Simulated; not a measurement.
# The crystal structure of SnS

SnS, cubic, space group Fm3̄m (No. 225); a = 5.744 Å. Cell and atoms were relaxed with PBEsol.

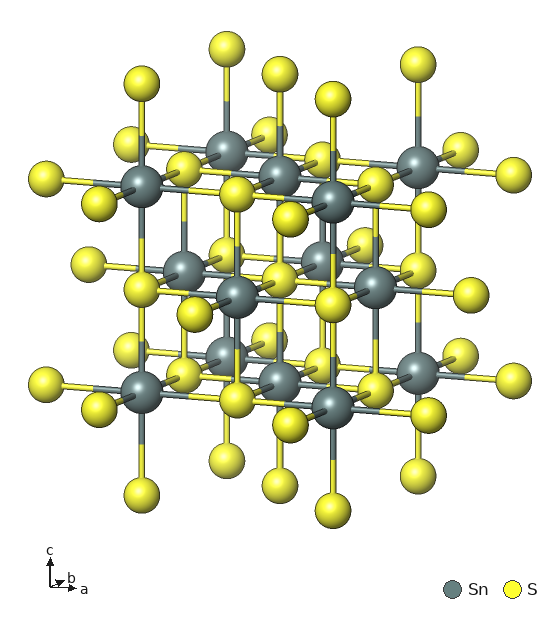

Atoms beyond the cell are drawn where they complete the neighbours of those inside.

Each Sn has six S neighbours, 2.87 Å away, at the corners of a regular octahedron. The SnS₆ octahedra share edges and corners with one another. Each S is bound to six Sn. Taken together, the bonds run through the whole crystal in three dimensions.

With 4 formula units in a cell of 189.5 Å³ the density is 5.28 g/cm³. The run says nothing on whether this crystal structure is the stable one.

Cost of the run (cell relaxation, PBEsol, SnS, 2 atoms, k-mesh 10×10×10, cutoff 420 eV): 0.79 s of wall time on 4 threads of AMD EPYC 9B45 (Zen 5), shared host.
